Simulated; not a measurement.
# Bands by layer and vacuum level of monolayer Tl2Cl3

Aim: the bands that angle-resolved photoemission would see on monolayer Tl2Cl3, and the vacuum level.

Program: an electronic-structure code. Level of theory: DFT, r2SCAN, plane-wave PAW, default files, scalar-relativistic, in the first sound run; inputs show where later runs differ. Results are calculated unless marked as measured.

**1. The starting structure**

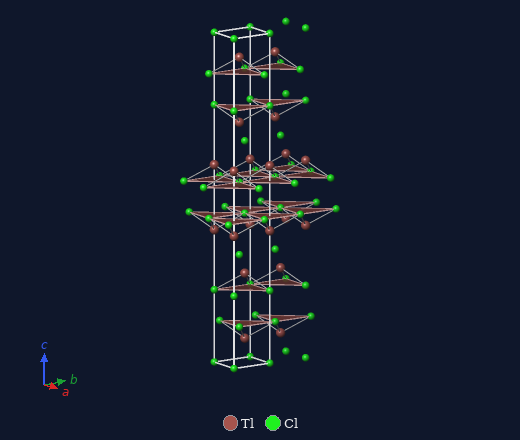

Start, viewed slightly off an axis; thallium brown, chlorine green. 1×2×1 cells are drawn. This picture shows the conventional cell, with its axes. Bonds to atoms that aren't drawn are left out. Some periodic images of atoms are drawn too.

**2. The crystal that the slab is cut from**

The crystal itself, as given and without relaxation, is the reference for what the surface changes.

File input.yaml:

```yaml
crystal:
  lattice:
    - [2.2921746912, 1.323387675, 9.0265515341]
    - [-2.2921746912, 1.323387675, 9.0265515341]
    - [0.0, -2.64677535, 9.0265515341]
  atoms:
    - { symbol: Tl, position: [0.401391, 0.401391, 0.401391] }
    - { symbol: Tl, position: [0.598609, 0.598609, 0.598609] }
    - { symbol: Cl, position: [0.780439, 0.780439, 0.780439] }
    - { symbol: Cl, position: [0.219561, 0.219561, 0.219561] }
    - { symbol: Cl, position: [0.0, 0.0, 0.0] }
kpoints:
  mp_grid: { grid: [10, 10, 10] }
scf:
  occupations: { method: fermi_dirac, width: 0.05 }
  n_extra_bands: 12
hamiltonian:
  xc: r2scan
  pseudopotentials: { kind: paw }
output:
  forces: true
  stress: true
  efg: { contact_densities: true }
  dos:
    projected: true
    de: 0.05
    e_range: [-30, 12]
    nscf_kmesh: { grid: [14, 14, 14] }
```

On the command line:

```
> dft run input.yaml --threads 4 --pin off --max-ram 12288MiB --backend cpu --events-out ev --progress --plain --runs-dir out
```

Numbers of over 12 decimals in the logs are rounded to 6 here.

The program printed:

```text
basis.fft_grid_basis auto: the FFT boxes are laid along the combinations [[1, 0, -1], [0, 1, -1], [0, 0, 1]] of the cell's own vectors, 4.584, 4.584 and 9.407 Å long. The dense box has 36×36×72 points. Along the cell's own vectors, as sized, it would have 72×72×72, 4.00 times as many. Of the 12 symmetry operations that the crystal satisfies within crystal.symmetry.tolerance (time reversal apart; of a slab, those that [...]
scf.n_extra_bands = 12 over 24 filled bands (N_el = 47.0): the run solves 36 bands
Tl: output.efg is read without spin–orbit coupling, which moves field gradients at and beside such atoms by some per cent and up to a factor of two; PAW files take it under magnetization.noncollinear and magnetization.spin_orbit
Engine: dft, aarch64-unknown-linux-gnu
Pseudopotentials: kind: paw
Pseudopotential: Tl, paw, valence charge 13, recommended cutoff 500 eV (meta_gga), Tl.paw
Pseudopotential: Cl, paw, valence charge 7, recommended cutoff 500 eV (meta_gga), Cl.paw
Functional definition: r2SCAN
  parameter k0 = 0.174
  parameter k1 = 0.065
  parameter a1 = 4.9479
  exchange = r2scan_x(k0 = k0, k1 = k1, a1 = a1)
  correlation = r2scan_c
Crystal: 5 atoms, lattice volume = 164.289 Å³
Basis set: ecut = 500 eV, 4161 PW (Γ), FFT grids on a1−a3, a2−a3, a3, exchange–correlation on 144×144×288 points (64 copies of the dense FFT grid, shifted against one another)
Bands: 36, of which v1, the nominal top of the filled ones, is band 24 counted from 1 (23 counted from 0)
Symmetry: 12 space group operations
Space group: R-3m (ITA 166), of the structure as read, at distance tolerance 5.5e-5 Å
k-points: 116 of 1000
Non-local potential: Tl, projectors of the file, l = 0: 2, l = 1: 2, l = 2: 2, l = 3: 1
Non-local potential: Cl, projectors of the file, l = 0: 2, l = 1: 2, l = 2: 2
PAW form: soft (Blöchl's): semilocal exchange-correlation on the pseudo side does not see the compensation charge
PAW frozen core: Tl, regenerated for the run's functional (the file was generated under x = pbe(κ = 0.804, μ = 0.219515), c = pbe(β = 0.066725))
PAW frozen core: Cl, regenerated for the run's functional (the file was generated under x = pbe(κ = 0.804, μ = 0.219515), c = pbe(β = 0.066725))
PAW one-centre angular grid: Tl, 590 points (default); XC on 160 Gauss nodes
PAW one-centre angular grid: Cl, 302 points (default); XC on 160 Gauss nodes
Initial density: superposition of atomic densities (neutral atoms: chi_scale 0, normalization atom), corrected by the library's trained network
Initial wavefunctions: pseudopotential atomic-orbital guess
Functional: x = r2scan, c = r2scan; τ floored in thin density (d = 2e-4 eV/Å³)
SCF iter   1: F=—  HF=-26172.305432 eV  |F-HF|=—  |Δ(HF+E_count)|=         —  Δρ=8.06e-3  dr2=9.44e-2  dr2_τ=1.21e-2  ethr=1.77e-3  ⟨swp⟩=7.3  Hψ=20822  notcnv=0  defer=250
preconditioner: auto → LDOS  [metal: Δε(μ)=0.020 eV  Ē_g=14.894 eV  σ=0.050 eV  W_gap=0.10  n_scr=30 (ndim 8)  ℏωp=19.9 eV  f_vac=0.114  D(μ)=3.25/eV (n_scr^D=22)  β→1.0]
SCF iter   2: F=—  HF=-26172.304943 eV  |F-HF|=—  |Δ(HF+E_count)|=   4.89e-4  Δρ=3.93e-3  dr2=3.73e-2  dr2_τ=3.49e-3  ethr=2.01e-4  ⟨swp⟩=3.0  Hψ=8964  notcnv=0  defer=646
SCF iter   3: F=—  HF=-26172.294066 eV  |F-HF|=—  |Δ(HF+E_count)|=   1.09e-2  Δρ=1.34e-3  dr2=9.37e-3  dr2_τ=1.15e-4  ethr=7.94e-5  ⟨swp⟩=2.0  Hψ=6662  notcnv=0  defer=646
SCF iter   4: F=—  HF=-26172.292554 eV  |F-HF|=—  |Δ(HF+E_count)|=   1.51e-3  Δρ=5.64e-4  dr2=1.56e-3  dr2_τ=5.50e-5  ethr=1.99e-5  ⟨swp⟩=1.0  Hψ=3530  notcnv=0  defer=646
SCF iter   5: F=—  HF=-26172.292162 eV  |F-HF|=—  |Δ(HF+E_count)|=   3.92e-4  Δρ=1.37e-4  dr2=6.31e-5  dr2_τ=4.01e-6  ethr=3.32e-6  ⟨swp⟩=2.6  Hψ=6281  notcnv=0  defer=646
SCF iter   6: F=—  HF=-26172.292150 eV  |F-HF|=—  |Δ(HF+E_count)|=   1.27e-5  Δρ=5.47e-5  dr2=8.70e-6  dr2_τ=6.01e-7  ethr=1.34e-7  ⟨swp⟩=2.0  Hψ=5929  notcnv=0  defer=646
SCF iter   7: F=—  HF=-26172.292149 eV  |F-HF|=—  |Δ(HF+E_count)|=   2.53e-7  Δρ=1.29e-5  dr2=6.04e-7  dr2_τ=1.93e-8  ethr=1.85e-8  ⟨swp⟩=2.0  Hψ=5908  notcnv=0  defer=646
SCF iter   8: F=—  HF=-26172.292149 eV  |F-HF|=—  |Δ(HF+E_count)|=   2.13e-8  Δρ=7.23e-6  dr2=1.37e-7  dr2_τ=3.90e-9  ethr=2.13e-10  ⟨swp⟩=11.5  Hψ=22598  notcnv=0
SCF iter   9: F=-26172.292149 eV  HF=-26172.292149 eV  |F-HF|=1.81e-8  |Δ(HF+E_count)|=   2.31e-8  Δρ=2.86e-6  dr2=2.44e-8  dr2_τ=4.82e-10  ethr=2.13e-10  ⟨swp⟩=4.9  Hψ=15215  notcnv=0
SCF 1 converged in 9 iterations: F = -26172.292149 eV  dr2 = 2.44e-8
  greatest PAW one-centre occupation: 0.967 electrons in one spin orbital (limit 2), on the Tl atom at site 1 (counted from 0), in its partial waves of l = 2
NSCF: frozen V_eff on 288 k-points
SCF converged after 9 iterations
Free energy (F): -26172.292149 eV
Harris-Foulkes:  -26172.292149 eV  (|F-HF|=1.81e-8)
Internal energy: -26172.263899 eV  (E = F + TS)
E sigma→0 (E₀):  -26172.278024 eV
Entropy (-TS):   -0.028250 eV (-5.650 meV/atom)
Fermi energy:    2.573097 eV
--- Per-component energies (eV) ---
  E_band       = -218.150818
  E_kinetic    = 1145.799057
  E_local      = -3230.670553  (includes V_loc(G=0)·N_el)
  E_nonlocal   = 722.055649
  E_hartree    = 1178.207853
  E_xc         = -746.115504
  E_vxc        = -712.635289  (∫ρ·V_xc dr)
  E_paw        = -22382.890465  (= ΣΔE_a)
  E_vpaw       = -544.554448  (= ΣTr[D̂ρ^β])
  E_aug_tail   = 0.000148  (compensation charges beyond the density's cutoff)
  E_vtau       = 45.440844  (kinetic-family band-sum trace: ∫τ·v_τ [+ j·A + Jᵃ·Aᵃ] dr)
  E_ewald      = -2860.320386
  E_core_change = 1.670302  (= ΣΔE_core)
  E_smearing   = -0.028250  (= −TS)
  E_closure    = 0.000000  (closes the sum)
  Σ components = -26172.292149   (vs F -26172.292149, Δ=0.00e0)
--- Forces (eV/Å), atoms counted from 1 ---
  atom   1  Tl     0.00000000     0.00000000    -0.04858844
  atom   2  Tl     0.00000000    -0.00000000     0.04858844
  atom   3  Cl     0.00000000    -0.00000000    -0.07789366
  atom   4  Cl     0.00000000     0.00000000     0.07789366
  atom   5  Cl     0.00000000     0.00000000     0.00000000
  max |Σ_I F_I| component: 1.39e-17 eV/Å
--- Stress (GPa, compression-positive) ---
       -1.064731       0.000000       0.000000
        0.000000      -1.064731       0.000000
        0.000000       0.000000      -0.983899
  P = ⅓ Tr σ = -1.0378 GPa (-10.378 kbar)
--- PAW observables at the nuclei: V_zz in 10²¹ V/m², potentials from the cell's mean, atoms counted from 1 ---
  atom   1  Tl V_zz =    +9.033527   η = 0.0000   by run symmetry: allowed
            electrostatic potential = -17127.538317 V   contact ρ = 15277292.358405 e/Å³
  atom   2  Tl V_zz =    +9.033527   η = 0.0000   by run symmetry: allowed
            electrostatic potential = -17127.538317 V   contact ρ = 15277292.358405 e/Å³
  atom   3  Cl V_zz =    -7.561995   η = 0.0000   by run symmetry: allowed
            electrostatic potential = -1774.135744 V   contact ρ = 24063.865405 e/Å³
  atom   4  Cl V_zz =    -7.561995   η = 0.0000   by run symmetry: allowed
            electrostatic potential = -1774.135744 V   contact ρ = 24063.865405 e/Å³
  atom   5  Cl V_zz =    -6.576895   η = 0.0000   by run symmetry: allowed
            electrostatic potential = -1773.824549 V   contact ρ = 24063.635190 e/Å³
--- Band table (eV; the first three rows and the last of 116) ---
  k-point 0: bands = [... 20 lower, 0.8253, 1.1524, 1.2404, 2.3886, 5.9483, 8.1771, 8.1771, 8.3628, ... 8 higher]
  k-point 1: bands = [... 20 lower, 0.7836, 1.1857, 1.5602, 2.3561, 6.1337, 7.8487, 8.2956, 8.7799, ... 8 higher]
  k-point 2: bands = [... 20 lower, 0.8110, 1.2120, 2.0455, 2.2521, 6.5737, 7.7363, 8.1416, 8.5955, ... 8 higher]
  k-point 115: bands = [... 20 lower, 0.7976, 0.7976, 1.9285, 2.0363, 6.1253, 7.8610, 8.2563, 8.2563, ... 8 higher]
```

Run time: 44 s. Hardware: 4 threads of Arm Neoverse V2, shared host; peak memory 1.4 GiB.

This run has no spin polarisation although its electron count is odd.

Numbers from this step:

- free energy: -26172.2921 eV
- energy at zero smearing: -26172.2780 eV
- smearing term TS: 0.02825 eV
- Fermi energy: 2.573 eV
- symmetry operations: 12
- pressure: -1.038 GPa
- zero of energy: Fermi level
- share of occupied states in no projected shell: 0.0015 of the occupied states in the window
- DOS at the Fermi level: 3.139 states/eV/cell

Recipe: projected DOS times atomic cross section and asymmetry factor (linear light, 10° from the polarisation), occupied states only, Fermi edge at 77 K, a Lorentzian width of 0.2 eV growing by 0 eV per eV of binding energy, and a resolution of 0.6 eV. Curves are cut 10 eV under the photon energy, above any shell that the free atom's threshold puts out of reach, or at the lower edge of the window: 9.1 eV at 21.2 eV, 16.2 eV at 100 eV, 16.2 eV at 900 eV, 16.2 eV at 1486.7 eV and 16.2 eV at 8047.8 eV. Matrix elements of the solid and inelastic losses aren't modelled, nor non-dipole terms, which matter above 3 keV.

How the area divides among the shells (%):

```
shell  21.2 eV  100 eV  900 eV  1486.7 eV  8047.8 eV
Tl 6s      1.1     0.4     2.1        2.2        7.2
Tl 6p      1.7     0.1     0.4        0.4        1.2
Tl 5d      0.0    64.6    68.7       79.2       79.6
Cl 3s      0.0     9.8    14.2       11.1       10.9
Cl 3p     97.2    25.2    14.6        7.0        1.0
```

At the Fermi level the DOS is 3.14 states/eV a cell, and on the broadened curves Cl 3p holds 62 % of the total there.

(Continued in part 2 of 4.)

[Logs are printed without paths, hosts, clocks, repeated set-up lines and the standing remarks that a program may print on its own settings, such as how far it seeks lower states.]

[Hosts, paths, dates, database ids (printed as entryN), source tags and the programs' standing remarks are cut or masked in the printed files.]

[Maps of the electrostatic potential energy from the program leave out the sawtooth potential of an applied field or a dipole correction, so their vacuum need not be flat; work functions include it.]
